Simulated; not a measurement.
# Monolayer HfNBr as photoemission might map it

A single sheet of HfNBr, cut from the crystal (space group R3̄m), with relaxed atoms (a = 3.605 Å in the plane). On the left, the states along lines of the zone; on the right, cuts at fixed wave vector, each scaled to its own maximum. Taken from a PBEsol calculation by the program (a plane-wave cutoff of 420 eV and 12 × 12 × 1 k-points). Zero is the highest filled state on the path.

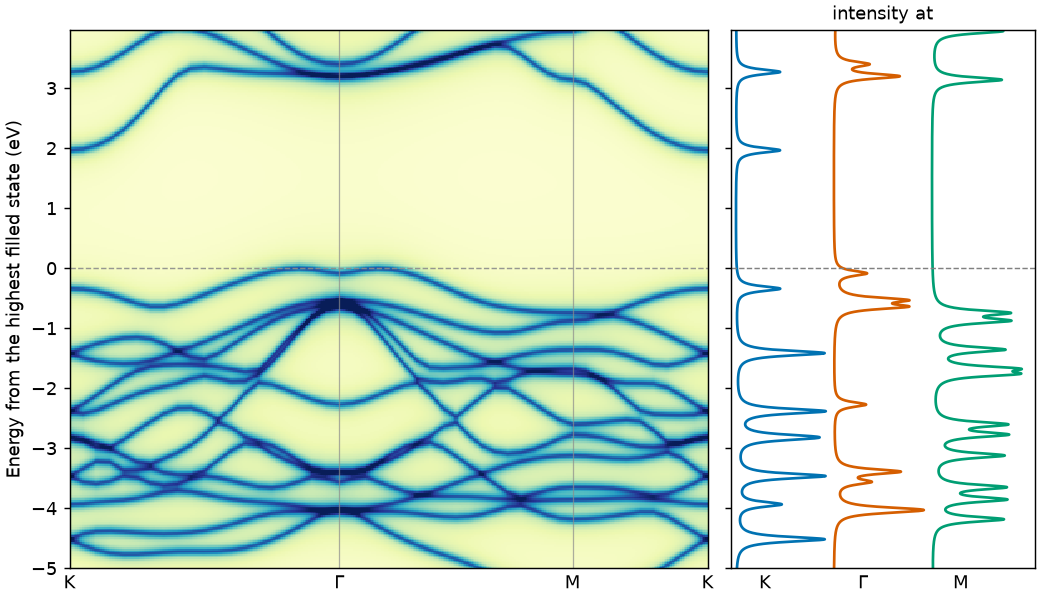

The highest filled state on the path lies between Γ and K, about 15 % of the way from Γ, the lowest empty one at K: an indirect gap of 1.97 eV, with 2.31 eV for the smallest vertical step, at K. Read downwards, the filled peaks at K begin at −0.34, −1.42 and −2.38 eV.

For this picture levels are drawn 100 meV wide (full width at half height), and joined by number between the computed points, so a crossing can look like a narrow gap; dark means much weight. No photoemission matrix elements are included. Photoemission itself sees only the part below zero. Whether HfNBr takes this crystal structure at room conditions isn't tested here. Gaps from this functional are too small as a rule. Spin–orbit coupling is left out; a second run with it takes the gap on the mesh from 1.97 to 1.93 eV.

The run (SCF, states at listed k-points, fields at the nuclei and DOS, PBEsol, HfBrN, 6 atoms, k-mesh 12×12×1, cutoff 420 eV) took 6.5 s on 4 threads of AMD EPYC 9R14 (Zen 4), shared host.
